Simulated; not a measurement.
**Geometry relaxation of BaIrO3 (part 1 of 3)**

- system: BaIrO3 (Pm-3m, 5 atoms in the cell)
- method: DFT r2SCAN, scalar-relativistic, plane waves, PAW, spin-polarised

The structure was made by swapping elements on the sites of another compound; it need not be a known phase. It belongs to a series of runs on one base structure; here: Ti -> Ir on all its sites, cell and atoms relaxed. Figures and captions count atoms from 1; the log counts them from 0 in places.

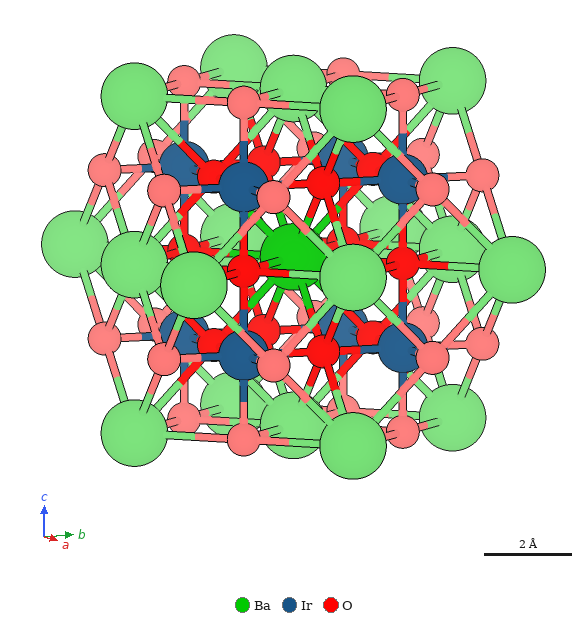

*The input geometry (ball-and-stick view of the cell of the calculation, seen slightly off an axis; neighbours outside the cell are drawn fainter).*

## Key numbers

```tsv
quantity	value
outcome	converged
space group (tolerance 0.01 Å)	Pm-3m (221)
electrons treated	45
free energy	−19619.6923 eV
Fermi energy	13.407 eV
gap on the k-point mesh	none (metallic)
net moment of the cell	0.86 μB
integrated absolute moment	0.89 μB
pressure	−0.28 GPa
final volume	65.60 Å³
largest force (length of the vector) at the end	under 0.001 eV/Å
final cell	a = 4.033 Å, b = 4.033 Å, c = 4.033 Å, α = 90.00°, β = 90.00°, γ = 90.00°
hardware	1 thread of Oxide Virtual Turin-like (Zen 5), 32 GiB of memory available, shared host
wall time	67 s
peak memory	0.6 GiB
```

The electronic state found may not be the lowest one. Spin–orbit coupling is left out, which matters for Ir.

## The input
```yaml
crystal:
  lattice:
    - [3.9165399174, 0.0, 0.0]
    - [0.0, 3.9165399174, 0.0]
    - [0.0, 0.0, 3.9165399174]
  atoms:
    - { symbol: Ba, position: [0.5, 0.5, 0.5] }
    - { symbol: Ir, position: [0.0, 0.0, 0.0], spin: 0.29 }
    - { symbol: O, position: [0.5, 0.0, 0.0] }
    - { symbol: O, position: [0.0, 0.5, 0.0] }
    - { symbol: O, position: [0.0, 0.0, 0.5] }
basis:
  ecutwfc: 500
kpoints:
  mp_grid: { grid: [6, 6, 6] }
hamiltonian:
  xc: r2scan
scf:
  occupations: { method: gaussian, width: 0.1 }
output:
  forces: true
  stress: true
  eigenvalues: true
  populations: true
magnetization:
  spin_polarized: true
relax:
  adjacent_minimum: "off"
  f_tol: 0.05
  max_steps: 60
  cell: { stress_tol: 0.5 }
```

Launched with:
```bash
dft run input.yaml --threads 1 --pin off --max-ram 2560MiB --backend cpu --events-out ev --progress --plain --runs-dir out
```

## What the program printed
```
Engine: dft, x86_64-unknown-linux-gnu
Pseudopotentials: kind: paw
Pseudopotential: Ba, paw, valence charge 10, recommended cutoff 500 eV (meta_gga), Ba.paw
Pseudopotential: Ir, paw, valence charge 17, recommended cutoff 500 eV (meta_gga), Ir.paw
Pseudopotential: O, paw, valence charge 6, recommended cutoff 500 eV (meta_gga), O.paw
Functional definition: r2SCAN
  parameter k0 = 0.174
  parameter k1 = 0.065
  parameter a1 = 4.9479
  exchange = r2scan_x(k0 = k0, k1 = k1, a1 = a1)
  correlation = r2scan_c
Crystal: 5 atoms, lattice volume = 60.077 Å³
Basis set: ecut = 500 eV, 1503 PW (Γ), exchange–correlation on 120×120×120 points (64 copies of the dense FFT grid, shifted against one another)
Bands: 28, of which v1, the nominal top of the filled ones, is band 23 counted from 1 (22 counted from 0)
Symmetry: 48 space group operations
Space group: Pm-3m (ITA 221), of the structure as read, at distance tolerance 3.9e-5 Å
Magnetic group: BNS 221.92 (UNI 1594), of the structure as read, at distance tolerance 3.9e-5 Å
k-points: 20 of 216
Non-local potential: Ba, projectors of the file, l = 0: 3, l = 1: 2, l = 2: 2, l = 3: 2
Non-local potential: Ir, projectors of the file, l = 0: 3, l = 1: 2, l = 2: 2, l = 3: 1
Non-local potential: O, projectors of the file, l = 0: 2, l = 1: 2, l = 2: 1
PAW form: soft (Blöchl's): semilocal exchange-correlation on the pseudo side does not see the compensation charge
PAW frozen core: Ba, regenerated for the run's functional (the file was generated under x = pbe(κ = 0.804, μ = 0.2195149727645171), c = pbe(β = 0.06672455060314922))
PAW frozen core: Ir, regenerated for the run's functional (the file was generated under x = pbe(κ = 0.804, μ = 0.2195149727645171), c = pbe(β = 0.06672455060314922))
PAW frozen core: O, regenerated for the run's functional (the file was generated under x = pbe(κ = 0.804, μ = 0.2195149727645171), c = pbe(β = 0.06672455060314922))
PAW one-centre angular grid: Ba, 302 points (default); XC on 160 Gauss nodes
PAW one-centre angular grid: Ir, 590 points (default); XC on 160 Gauss nodes
PAW one-centre angular grid: O, 302 points (default); XC on 160 Gauss nodes
Initial density: superposition of atomic densities (chi_scale 0.1, normalization cell, long waves kept (reshape's long-wave potential 0.00 eV rms))
Starting moments: Σ|m| = 0.29 μB on 1 of 5 sites
Initial wavefunctions: pseudopotential atomic-orbital guess
Functional: x = r2scan, c = r2scan; τ floored in thin density (d = 2e-4 eV/Å³)
SCF iter   1: F=—  HF=-19619.535959 eV  |F-HF|=—  |Δ(HF+E_count)|=         —  Δρ=4.17e-2 (↑4.17e-2 ↓4.00e-2)  dr2=3.56e0  dr2_τ=8.75e-2  dr2_m=2.82e-3  M=0.329 μB ∫|m|=0.334 μB  β_m=1.00  ethr=3.10e-3  ⟨swp⟩=8.0  Hψ=5670  notcnv=0
Mixer restart at iter 1: flushing history
preconditioner: auto → Kerker (q_TF=auto, 2.600 Å⁻¹)  [metal: Δε(μ)=0.043 eV  Ē_g=13.239 eV  σ=0.100 eV  W_gap=0.23  n_scr=18 (ndim 8)  ℏωp=28.3 eV  f_vac=0.000  D(μ)=3.47/eV (n_scr^D=32)]
spin=Collinear: Kerker preconditioning applied to the charge; magnetization (m = ρ↑ − ρ↓) channel mixes plain (no charge-response kernel on spin).
SCF iter   2: F=—  HF=-19619.715069 eV  |F-HF|=—  |Δ(HF+E_count)|=   1.79e-1  Δρ=3.28e-2 (↑3.28e-2 ↓3.11e-2)  dr2=2.23e0  dr2_τ=1.41e-2  dr2_m=1.23e-3  M=0.348 μB ∫|m|=0.354 μB  β_m=1.00  ethr=3.10e-3  ⟨swp⟩=2.2  Hψ=1627  notcnv=0  defer=36  κ⁻¹=1.0e0(r=1)
SCF iter   3: F=—  HF=-19619.457124 eV  |F-HF|=—  |Δ(HF+E_count)|=   2.58e-1  Δρ=1.14e-2 (↑1.01e-2 ↓1.14e-2)  dr2=4.05e-1  dr2_τ=4.60e-3  dr2_m=8.09e-4  M=0.418 μB ∫|m|=0.430 μB  β_m=1.00  ethr=3.10e-3  ⟨swp⟩=3.5  Hψ=2067  notcnv=0  defer=36  κ⁻¹=9.5e-2(r=2)
SCF iter   4: F=—  HF=-19619.369392 eV  |F-HF|=—  |Δ(HF+E_count)|=   8.77e-2  Δρ=6.83e-3 (↑6.83e-3 ↓6.36e-3)  dr2=1.07e-1  dr2_τ=1.14e-3  dr2_m=5.09e-4  M=0.435 μB ∫|m|=0.449 μB  β_m=1.00  ethr=8.99e-4  ⟨swp⟩=3.2  Hψ=2161  notcnv=0  defer=37  κ⁻¹=6.3e-3(r=3)
SCF iter   5: F=—  HF=-19619.393536 eV  |F-HF|=—  |Δ(HF+E_count)|=         —  Δρ=3.75e-3 (↑3.25e-3 ↓3.75e-3)  dr2=1.63e-2  dr2_τ=2.92e-4  dr2_m=1.05e-4  M=0.382 μB ∫|m|=0.395 μB  β_m=1.00  ethr=2.39e-4  ⟨swp⟩=2.0  Hψ=2193  notcnv=0  defer=37
Mixer restart at iter 5: flushing history
SCF iter   6: F=—  HF=-19619.396222 eV  |F-HF|=—  |Δ(HF+E_count)|=   2.69e-3  Δρ=2.75e-3 (↑2.67e-3 ↓2.75e-3)  dr2=1.03e-2  dr2_τ=1.96e-4  dr2_m=6.01e-6  M=0.385 μB ∫|m|=0.397 μB  β_m=1.00  ethr=3.62e-5  ⟨swp⟩=1.0  Hψ=1120  notcnv=0  defer=37  κ⁻¹=1.0e0(r=1)
SCF iter   7: F=—  HF=-19619.399082 eV  |F-HF|=—  |Δ(HF+E_count)|=   2.86e-3  Δρ=9.72e-4 (↑9.35e-4 ↓9.72e-4)  dr2=7.62e-4  dr2_τ=6.79e-5  dr2_m=3.48e-4  M=0.427 μB ∫|m|=0.437 μB  β_m=1.00  ethr=2.30e-5  ⟨swp⟩=2.0  Hψ=1901  notcnv=0  defer=37  κ⁻¹=9.0e-3(r=2)
SCF iter   8: F=—  HF=-19619.399803 eV  |F-HF|=—  |Δ(HF+E_count)|=   7.21e-4  Δρ=1.05e-3 (↑9.46e-4 ↓1.05e-3)  dr2=3.19e-4  dr2_τ=8.73e-5  dr2_m=4.83e-4  M=0.476 μB ∫|m|=0.486 μB  β_m=1.00  ethr=1.69e-6  ⟨swp⟩=2.4  Hψ=1902  notcnv=0  defer=37  κ⁻¹=8.0e-1(r=2)
SCF iter   9: F=—  HF=-19619.400717 eV  |F-HF|=—  |Δ(HF+E_count)|=   9.15e-4  Δρ=9.22e-4 (↑8.36e-4 ↓9.22e-4)  dr2=1.14e-4  dr2_τ=5.68e-5  dr2_m=3.49e-4  M=0.572 μB ∫|m|=0.587 μB  β_m=1.00  ethr=7.09e-7  ⟨swp⟩=2.0  Hψ=2017  notcnv=0  defer=37
Mixer restart at iter 9: flushing history
SCF iter  10: F=—  HF=-19619.400274 eV  |F-HF|=—  |Δ(HF+E_count)|=   4.43e-4  Δρ=6.27e-4 (↑5.63e-4 ↓6.27e-4)  dr2=8.73e-5  dr2_τ=2.07e-5  dr2_m=1.34e-4  M=0.593 μB ∫|m|=0.608 μB  β_m=1.00  ethr=2.54e-7  ⟨swp⟩=2.0  Hψ=1951  notcnv=0  defer=37  κ⁻¹=1.0e0(r=1)
SCF iter  11: F=—  HF=-19619.399223 eV  |F-HF|=—  |Δ(HF+E_count)|=   1.05e-3  Δρ=3.20e-4 (↑2.90e-4 ↓3.20e-4)  dr2=2.29e-5  dr2_τ=7.53e-6  dr2_m=3.64e-5  M=0.615 μB ∫|m|=0.634 μB  β_m=1.00  ethr=1.94e-7  ⟨swp⟩=2.0  Hψ=2025  notcnv=0  defer=37  κ⁻¹=5.1e-3(r=2)
SCF iter  12: F=—  HF=-19619.399408 eV  |F-HF|=—  |Δ(HF+E_count)|=   1.85e-4  Δρ=1.39e-4 (↑1.07e-4 ↓1.39e-4)  dr2=1.02e-5  dr2_τ=7.60e-7  dr2_m=3.46e-6  M=0.585 μB ∫|m|=0.602 μB  β_m=1.00  ethr=5.08e-8  ⟨swp⟩=2.0  Hψ=2039  notcnv=0  defer=37  κ⁻¹=2.7e-3(r=3)
SCF iter  13: F=—  HF=-19619.399442 eV  |F-HF|=—  |Δ(HF+E_count)|=   3.35e-5  Δρ=1.27e-4 (↑1.27e-4 ↓1.09e-4)  dr2=4.28e-6  dr2_τ=1.23e-6  dr2_m=6.36e-6  M=0.562 μB ∫|m|=0.579 μB  β_m=1.00  ethr=2.26e-8  ⟨swp⟩=2.0  Hψ=2026  notcnv=0  defer=37  κ⁻¹=7.3e-4(r=4)
SCF iter  14: F=—  HF=-19619.399454 eV  |F-HF|=—  |Δ(HF+E_count)|=   1.26e-5  Δρ=4.10e-5 (↑4.10e-5 ↓3.62e-5)  dr2=3.03e-6  dr2_τ=7.04e-8  dr2_m=1.92e-7  M=0.557 μB ∫|m|=0.573 μB  β_m=1.00  ethr=9.52e-9  ⟨swp⟩=2.0  Hψ=2024  notcnv=0  defer=37  κ⁻¹=4.7e-4(r=5)
SCF iter  15: F=—  HF=-19619.399458 eV  |F-HF|=—  |Δ(HF+E_count)|=   3.44e-6  Δρ=2.91e-5 (↑2.35e-5 ↓2.91e-5)  dr2=5.49e-7  dr2_τ=4.59e-8  dr2_m=2.97e-7  M=0.552 μB ∫|m|=0.569 μB  β_m=1.00  ethr=6.72e-9  ⟨swp⟩=2.0  Hψ=1911  notcnv=0  defer=37  κ⁻¹=1.3e-4(r=6)
SCF iter  16: F=—  HF=-19619.399459 eV  |F-HF|=—  |Δ(HF+E_count)|=   1.68e-6  Δρ=2.63e-5 (↑2.14e-5 ↓2.63e-5)  dr2=1.20e-7  dr2_τ=4.75e-8  dr2_m=2.77e-7  M=0.548 μB ∫|m|=0.564 μB  β_m=1.00  ethr=1.22e-9  ⟨swp⟩=2.0  Hψ=2025  notcnv=0  defer=37  κ⁻¹=1.7e-5(r=7)
SCF iter  17: F=—  HF=-19619.399458 eV  |F-HF|=—  |Δ(HF+E_count)|=   1.17e-6  Δρ=2.25e-5 (↑2.25e-5 ↓2.20e-5)  dr2=4.03e-8  dr2_τ=4.53e-8  dr2_m=2.49e-7  M=0.545 μB ∫|m|=0.561 μB  β_m=1.00  ethr=2.67e-10  ⟨swp⟩=3.2  Hψ=2430  notcnv=0  defer=37  κ⁻¹=3.8e-6(r=8)
SCF iter  18: F=—  HF=-19619.399459 eV  |F-HF|=—  |Δ(HF+E_count)|=   6.72e-7  Δρ=3.92e-6 (↑3.92e-6 ↓3.79e-6)  dr2=3.43e-9  dr2_τ=1.37e-9  dr2_m=5.77e-9  M=0.547 μB ∫|m|=0.563 μB  β_m=1.00  ethr=8.95e-11  ⟨swp⟩=2.7  Hψ=2273  notcnv=0  defer=37  κ⁻¹=3.5e-6(r=8)
SCF iter  19: F=—  HF=-19619.399459 eV  |F-HF|=—  |Δ(HF+E_count)|=   6.90e-8  Δρ=1.47e-6 (↑1.47e-6 ↓1.36e-6)  dr2=1.10e-9  dr2_τ=1.09e-10  dr2_m=2.24e-10  M=0.547 μB ∫|m|=0.563 μB  β_m=1.00  ethr=7.62e-12  ⟨swp⟩=2.4  Hψ=2182  notcnv=0  defer=37  κ⁻¹=1.3e-5(r=8)
SCF iter  20: F=—  HF=-19619.399459 eV  |F-HF|=—  |Δ(HF+E_count)|=   1.54e-9  Δρ=2.14e-6 (↑1.96e-6 ↓2.14e-6)  dr2=3.37e-10  dr2_τ=4.10e-10  dr2_m=2.09e-9  M=0.547 μB ∫|m|=0.564 μB  β_m=1.00  ethr=2.44e-12  ⟨swp⟩=7.5  Hψ=4662  notcnv=0  κ⁻¹=1.0e-5(r=8)
SCF iter  21: F=—  HF=-19619.399459 eV  |F-HF|=—  |Δ(HF+E_count)|=   5.64e-9  Δρ=7.06e-7 (↑7.06e-7 ↓7.00e-7)  dr2=2.02e-11  dr2_τ=5.06e-11  dr2_m=2.61e-10  M=0.548 μB ∫|m|=0.564 μB  β_m=1.00  ethr=1.00e-12  ⟨swp⟩=3.0  Hψ=2801  notcnv=0  κ⁻¹=9.2e-6(r=8)
SCF iter  22: F=-19619.399459 eV  HF=-19619.399459 eV  |F-HF|=5.09e-11  |Δ(HF+E_count)|=  5.68e-10  Δρ=3.86e-7 (↑3.86e-7 ↓3.08e-7)  dr2=2.09e-11  dr2_τ=1.25e-11  dr2_m=6.25e-11  M=0.548 μB ∫|m|=0.564 μB  ethr=1.00e-12  ⟨swp⟩=2.1  Hψ=2194  notcnv=0
at 1 of the mixer's solves, the last at iteration 8, it left a direction of its history that read negative out of its fit and stepped the other way along it
SCF 1 converged in 22 iterations: F = -19619.399459 eV  dr2 = 2.09e-11
  greatest PAW one-centre occupation: 1.000 electrons in one spin orbital (limit 2), on the Ir atom at site 1 (counted from 0), in its partial waves of l = 0
relax step   1: F+E_penalty+E_count = -19619.39945900 eV  Δ(F+E_penalty+E_count) = +0.000e0 eV  max|allowed force component| = 8.954e-30 eV/Å  Δτ_max = 0.0000 Å  P = +18.975 GPa  Ω = 60.077 Å³  (22 SCF iters, dr2 threshold 1.00e-7 eV, accepted)
Crystal: 5 atoms, lattice volume = 66.049 Å³
Basis set: ecut = 500 eV, 1743 PW (Γ), exchange–correlation on 120×120×120 points (64 copies of the dense FFT grid, shifted against one another)
Initial density: handed on by an earlier stage of this run
Starting moments: Σ|m| = 0.29 μB on 1 of 5 sites; this step starts from the density that it was given
Initial wavefunctions: those handed on with the density
iter 1 solved again at ethr=1.53e-4 eV; its pass at ethr=3.10e-3 eV (dr2=6.87e-2 eV) is discarded
```
